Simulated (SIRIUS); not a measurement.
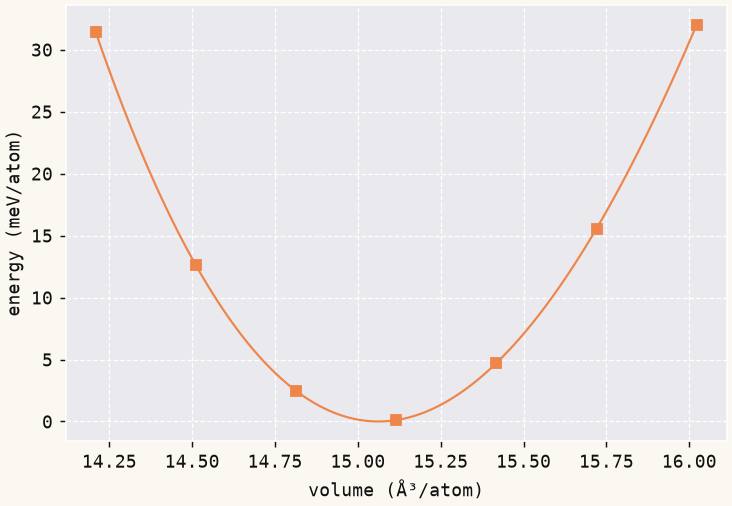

The figure shows the energy against volume for TiRh, space group Pm-3m (No. 221).

The given structure:
```
Rh Ti
1.0
     3.11520    0.00000    0.00000
     0.00000    3.11520    0.00000
     0.00000    0.00000    3.11520
Rh Ti
1 1
Direct
  0.00000 0.00000 0.00000
  0.50000 0.50000 0.50000
```

How it was computed, with SIRIUS 7.10.0: plane-wave DFT, no spin polarisation; energies at scaled volumes of the given cell, shape and fractions fixed, counted from the fit's minimum, third-order Birch-Murnaghan fit. Level: PBE.

k mesh 9×9×9; occupations Fermi–Dirac; smearing width 0.05 eV; potentials dojo sr pbe 0.4.1 standard; wave cutoff 1202 eV; density cutoff 4809 eV.

This calculation gives: equilibrium volume 15.06 Å³/atom and bulk modulus 187 GPa.

Now Rh is replaced by Au on all its sites, which gives TiAu in the same structure. The second calculation uses wave cutoff 1151.586 eV and k mesh 8×8×8. What happens?

The equilibrium volume rises from 15.06 to 17.36 Å³/atom (+15 %) and the bulk modulus falls from 187 to 141 GPa (−25 %).

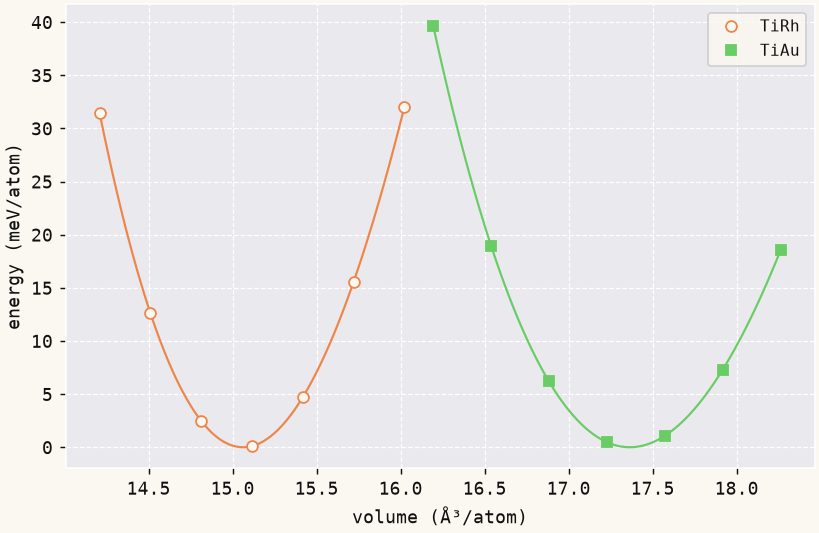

The two results together.

For TiAu, limits of the calculation: spin-orbit coupling left out, heavy elements.

V0 and the bulk modulus come from third-order Birch–Murnaghan fits.

Time and hardware: of two timed runs behind this (PBE equation of state; inputs of 2 atoms), the shorter took 6.8 min of wall time and the longer 8.3 min, on one thread of Arm Neoverse V1 or Arm Neoverse V2. The hosts were shared, so the times are rough.
